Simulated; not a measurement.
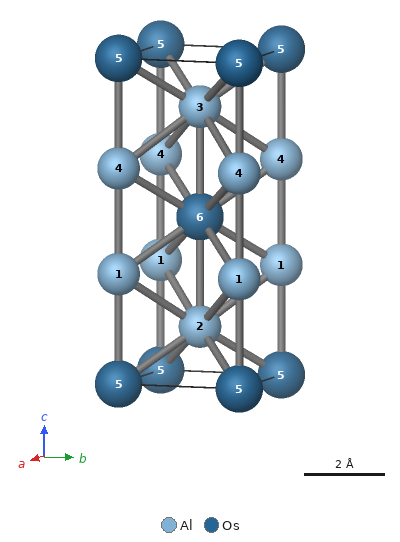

**Figure 1.** The structure (ball-and-stick view of the cell of the calculation, seen slightly off an axis; atoms are numbered from 1 in the order of the input).

# Single-point calculation, with input and output: Al2Os

- system: Al2Os (I4/mmm, 6 atoms in the cell)
- method: DFT PBEsol, scalar-relativistic, plane waves, PAW, no spin polarisation

The structure derives from a Materials Project entry. It belongs to a series of runs on one base structure; here: band edges sought over the zone. Figures and captions count atoms from 1; the log counts them from 0 in places.

The input
```yaml
crystal:
  lattice:
    - [3.2028205494, 0.0, 0.0]
    - [0.0, 3.2028205494, 0.0]
    - [0.0, 0.0, 8.2160425305]
  atoms:
    - { symbol: Al, position: [0.0, 0.0, 0.3376243556] }
    - { symbol: Al, position: [0.5, 0.5, 0.1623756444] }
    - { symbol: Al, position: [0.5, 0.5, 0.8376243556] }
    - { symbol: Al, position: [0.0, 0.0, 0.6623756444] }
    - { symbol: Os, position: [0.0, 0.0, 0.0] }
    - { symbol: Os, position: [0.5, 0.5, 0.5] }
basis:
  ecutwfc: 420
kpoints:
  mp_grid: { grid: [12, 12, 4] }
  band_path: { path: [VBM, CBM], npoints: 2 }
hamiltonian:
  xc: pbesol
scf:
  occupations: { method: gaussian, width: 0.02 }
output:
  forces: true
  stress: true
  eigenvalues: true
checkpoint:
  read: start.run
  write: ck
  compress: false
  write_wavefunctions: false
  write_every: 100000
```

Run on 1 thread of an Arm (aarch64) CPU, shared host.

Log
```
Engine: dft, aarch64-unknown-linux-gnu
Pseudopotentials: kind: paw
Pseudopotential: Al, paw, valence charge 3, recommended cutoff 420 eV (normal), Al.paw
Pseudopotential: Os, paw, valence charge 16, recommended cutoff 420 eV (normal), Os.paw
Functional definition: PBEsol
  exchange = pbesol_x
  correlation = pbesol_c
Crystal: 6 atoms, lattice volume = 84.281 Å³
Basis set: ecut = 420 eV, 1659 PW (Γ), exchange–correlation on 48×48×120 points (8 copies of the dense FFT grid, shifted against one another)
Bands: 28, of which v1, the nominal top of the filled ones, is band 22 counted from 1 (21 counted from 0)
Symmetry: 32 space group operations
Space group: I4/mmm (ITA 139), of the structure as read, at distance tolerance 4.4e-5 Å
k-points: 84 of 576
Non-local potential: Al, projectors of the file, l = 0: 2, l = 1: 2, l = 2: 1
Non-local potential: Os, projectors of the file, l = 0: 3, l = 1: 2, l = 2: 2, l = 3: 1
PAW form: soft (Blöchl's): semilocal exchange-correlation on the pseudo side does not see the compensation charge
PAW frozen core: Al, regenerated for the run's functional, and the local potential with it (the file was generated under x = pbe(κ = 0.804, μ = 0.2195149727645171), c = pbe(β = 0.06672455060314922))
PAW frozen core: Os, regenerated for the run's functional, and the local potential with it (the file was generated under x = pbe(κ = 0.804, μ = 0.2195149727645171), c = pbe(β = 0.06672455060314922))
PAW one-centre angular grid: Al, 110 points (default); XC on 64 Gauss nodes
PAW one-centre angular grid: Os, 590 points (default); XC on 64 Gauss nodes
Initial density: read from a saved state, or passed on in memory by an earlier SCF of this step, an earlier step, the calling program or the single point that the run made first
Initial wavefunctions: pseudopotential atomic-orbital guess
Functional: x = pbesol(κ = 0.804, μ = 0.12345679012345678), c = pbesol(β = 0.046)
iter 1 solved again at ethr=1.85e-8 eV; its pass at ethr=3.10e-3 eV (dr2=8.15e-6 eV) is discarded
SCF iter   1: F=—  HF=-24603.448429 eV  |F-HF|=—  |Δ(HF+E_count)|=         —  Δρ=4.34e-8  dr2=1.03e-12  ethr=1.85e-8  ⟨swp⟩=3.0  Hψ=17151  notcnv=0
eigensolver tolerance schedule: the retry pair's looser diagonalisation over-reported the residual by 7878421.06 of it (diagonalisation noise at an unbounded share of the residual, at the tolerance the schedule requests for it); recorded, not acted on — ethr = c·dr2/N_el stays at c = 1.0e-1
preconditioner: auto → Resta (q_TF=auto, 2.448 Å⁻¹)  ε∞=10.6  [insulator: Δε(μ)=0.268 eV  Ē_g=6.895 eV  σ=0.020 eV  W_gap=1.00  n_scr=18 (ndim 8)  ℏωp=21.4 eV  f_vac=0.000  D(μ)=0.00/eV (n_scr^D=0)  ε∞_Penn≈10.6]
iter 2 did not close the SCF: its close was put off for the readings that it lacked (scf_convergence_deferred on its scf_iter line)
SCF iter   2: F=-24603.448429 eV  HF=-24603.448429 eV  |F-HF|=0.00e0  |Δ(HF+E_count)|=  3.64e-12  Δρ=1.91e-8  dr2=1.67e-13  ethr=1.00e-12  ⟨swp⟩=2.8  Hψ=4410  notcnv=0
iter 3 did not close the SCF: its close was put off for the readings that it lacked (scf_convergence_deferred on its scf_iter line)
SCF iter   3: F=-24603.448429 eV  HF=-24603.448429 eV  |F-HF|=1.46e-11  |Δ(HF+E_count)|=  3.64e-12  Δρ=1.30e-8  dr2=8.51e-14  ethr=1.00e-12  ⟨swp⟩=1.0  Hψ=2352  notcnv=0
iter 4 did not close the SCF: its close was put off for the readings that it lacked (scf_convergence_deferred on its scf_iter line)
SCF iter   4: F=-24603.448429 eV  HF=-24603.448429 eV  |F-HF|=3.64e-12  |Δ(HF+E_count)|=  1.46e-11  Δρ=7.56e-9  dr2=3.27e-14  ethr=1.00e-12  ⟨swp⟩=1.0  Hψ=2352  notcnv=0
iter 5 did not close the SCF: its close was put off for the readings that it lacked (scf_convergence_deferred on its scf_iter line)
SCF iter   5: F=-24603.448429 eV  HF=-24603.448429 eV  |F-HF|=3.64e-12  |Δ(HF+E_count)|=  1.46e-11  Δρ=5.89e-9  dr2=1.99e-14  ethr=1.00e-12  ⟨swp⟩=1.0  Hψ=2352  notcnv=0
SCF iter   6: F=-24603.448429 eV  HF=-24603.448429 eV  |F-HF|=3.64e-12  |Δ(HF+E_count)|=  7.28e-12  Δρ=3.97e-9  dr2=8.92e-15  ethr=1.00e-12  ⟨swp⟩=1.0  Hψ=5052  notcnv=0
SCF 1 converged in 6 iterations: F = -24603.448429 eV  dr2 = 8.92e-15
  greatest PAW one-centre occupation: 1.000 electrons in one spin orbital (limit 2), on the Os atom at site 5 (counted from 0), in its partial waves of l = 0
NSCF: frozen V_eff on 40 k-points
NSCF: frozen V_eff on 40 k-points
NSCF: frozen V_eff on 40 k-points
NSCF: frozen V_eff on 40 k-points
NSCF: frozen V_eff on 6 k-points
NSCF: frozen V_eff on 37 k-points
NSCF: frozen V_eff on 24 k-points
NSCF: frozen V_eff on 19 k-points
NSCF: frozen V_eff on 25 k-points
NSCF: frozen V_eff on 15 k-points
NSCF: frozen V_eff on 15 k-points
NSCF: frozen V_eff on 22 k-points
NSCF: frozen V_eff on 4 k-points
NSCF: frozen V_eff on 11 k-points
NSCF: frozen V_eff on 3 k-points
SCF converged after 6 iterations
Free energy (F): -24603.448429 eV
Harris-Foulkes:  -24603.448429 eV  (|F-HF|=3.64e-12)
Internal energy: -24603.448429 eV  (E = F + TS)
E sigma→0 (E₀):  -24603.448429 eV
Fermi energy:    14.626766 eV
--- Per-component energies (eV) ---
  E_band       = -360.744015
  E_kinetic    = 1227.729783
  E_local      = -3209.746194  (includes V_loc(G=0)·N_el)
  E_nonlocal   = 42.952303
  E_hartree    = 1354.328651
  E_xc         = -692.711630
  E_vxc        = -690.097249  (∫ρ·V_xc dr)
  E_paw        = -19580.042543  (= ΣΔE_a)
  E_vpaw       = -440.239817  (= ΣTr[D̂ρ^β])
  E_aug_tail   = -0.000146  (compensation charges beyond the density's cutoff)
  E_ewald      = -3746.531076
  E_core_change = 0.572422  (= ΣΔE_core)
  E_smearing   = -0.000000  (= −TS)
  E_closure    = -0.000000  (closes the sum)
  Σ components = -24603.448429   (vs F -24603.448429, Δ=0.00e0)
--- Forces (eV/Å), atoms counted from 1 ---
  atom   1  Al     0.00000000     0.00000000     0.00056741
  atom   2  Al     0.00000000     0.00000000    -0.00056741
  atom   3  Al     0.00000000     0.00000000     0.00056741
  atom   4  Al     0.00000000     0.00000000    -0.00056741
  atom   5  Os     0.00000000     0.00000000     0.00000000
  atom   6  Os     0.00000000     0.00000000     0.00000000
  max |Σ_I F_I| component: 5.20e-18 eV/Å
--- Stress (GPa, compression-positive) ---
       -5.591116       0.000000       0.000000
       -0.000000      -5.591116       0.000000
        0.000000       0.000000       0.022206
  P = ⅓ Tr σ = -3.7200 GPa (-37.200 kbar)
--- Band table (eV; the first three rows and the last of 84) ---
  k-point 0: bands = ["-71.3364", "-71.3364", "-30.8095", "-30.8095", "-30.8093", "-30.8093", "-30.6389", "-30.6364", "3.1069", "5.2986", "5.6167", "8.9104", "10.3080", "10.5282", "11.8343", "12.4015", "12.4015", "12.9060", "13.0863", "13.0863", "13.6703", "13.7197", "16.9322", "16.9322", "17.7679", "18.8569", "19.8750", "19.8750"]
  k-point 1: bands = ["-71.3364", "-71.3364", "-30.8094", "-30.8094", "-30.8094", "-30.8094", "-30.6385", "-30.6368", "3.2641", "4.4679", "6.5921", "8.5730", "10.3385", "10.4940", "11.9522", "12.4824", "12.4824", "12.6920", "12.9595", "12.9595", "13.6775", "13.7124", "17.2425", "17.2425", "18.2182", "19.0785", "19.0808", "19.0808"]
  k-point 2: bands = ["-71.3364", "-71.3364", "-30.8094", "-30.8094", "-30.8094", "-30.8094", "-30.6376", "-30.6376", "3.7274", "3.7274", "7.7036", "7.7036", "10.4144", "10.4144", "12.2780", "12.2780", "12.6992", "12.6992", "12.6992", "12.6992", "13.6949", "13.6949", "18.0378", "18.0378", "18.0378", "18.0378", "19.3428", "19.3428"]
  k-point 83: bands = ["-71.3303", "-71.3303", "-30.9014", "-30.9014", "-30.9014", "-30.9014", "-30.6183", "-30.6183", "7.6873", "7.6873", "9.6619", "9.6619", "9.6619", "9.6619", "10.4806", "10.4806", "12.6907", "12.6907", "12.6907", "12.6907", "13.8994", "13.8994", "15.1823", "15.1823", "15.9002", "15.9002", "18.0669", "18.0669"]
```

Results in brief

| quantity | value |
| --- | --- |
| outcome | converged |
| space group (tolerance 0.01 Å) | I4/mmm (139) |
| electrons treated | 44 |
| free energy | −24603.4484 eV |
| Fermi energy | 14.627 eV |
| gap on the k-point mesh | 0.27 eV |
| gap on the band path | 0.19 eV |
| pressure | −3.72 GPa |
| largest force (length of the vector) | 0.001 eV/Å |
| wall time | 29 s |
| peak memory | 0.42 GiB |

Notes

Spin–orbit coupling is left out, which matters for Os.
